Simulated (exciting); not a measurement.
Two BSE runs for the Zr L₃ edge of SrZrO3, space group P4mm. Run A: exciting, all-electron LAPW+lo, LDA, exchange and screened direct term (singlet BSE), 3×3×3 shifted k points, 37 conduction bands, |G+q| up to 3 bohr⁻¹ (2 in the exchange term), full RPA screening with nempty = 63, Lorentzian half width 0.79 eV. Run B differs in one setting: k mesh, kernel cutoff, basis, band set, screening or width.

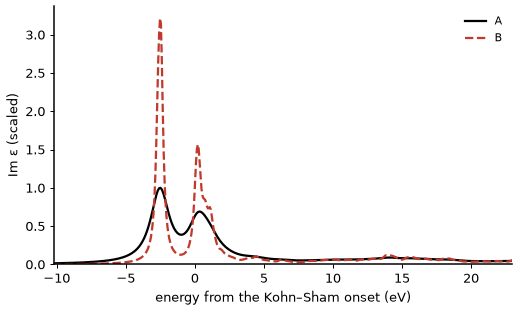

Energy from the Kohn–Sham onset, core level to the lowest empty state found on the meshes used; one zero for both, scaled to A's maximum.

**Question.** Which is the likeliest?

The half width (eV) from 0.79 to 0.2. Against run A the r.m.s. difference is 92 %. The highest maximum lies at -2.5 eV (3.22), against -2.5 eV (1.00). Only the width of each line changes; the area stays. A table step wider than the lines misses their tops. Other settings could leave a like mark; this is the change that was made.

Measured cost of this study's runs, whether or not they are used above (exciting, LDA, LAPW, SrZrO3, 5 atoms), on shared hosts:

| run | k-mesh | empty bands | hardware | runs | wall time |
| --- | --- | --- | --- | --- | --- |
| SCF | 4×4×4 | – | 4 MPI ranks of Intel Xeon at 2.70GHz | 2 | 1.8 to 1.9 min each |
| core-level BSE | 3×3×3 | 37 | 4 MPI ranks of Intel Xeon at 2.70GHz | 1 | 20 min |
| independent-particle core spectrum, from stored matrix elements | 3×3×3 | 37 | 4 threads of Intel Xeon at 2.70GHz | 1 | 3 s |
| core-level BSE without the direct term, from stored matrix elements | 3×3×3 | 37 | 4 threads of Intel Xeon at 2.70GHz | 1 | 80 s |
| core-level BSE without exchange, from stored matrix elements | 3×3×3 | 37 | 4 threads of Intel Xeon at 2.70GHz | 1 | 90 s |
| core-level BSE, from stored matrix elements | 3×3×3 | 37 | 4 threads of Intel Xeon at 2.70GHz | 1 | 88 s |
| SCF (altered settings) | 4×4×4 | – | 4 MPI ranks of Intel Xeon at 2.70GHz | 1 | 2.2 min |
| core-level BSE (altered settings) | 2×2×2 | 37 | 4 MPI ranks of Intel Xeon at 2.70GHz | 1 | 5.3 min |

Each time is that of one step. Some steps read the files of earlier runs, which need not all be listed here.

[Hosts, paths, dates, database ids (printed as entryN), source tags and the programs' standing remarks are cut or masked in the printed files.]
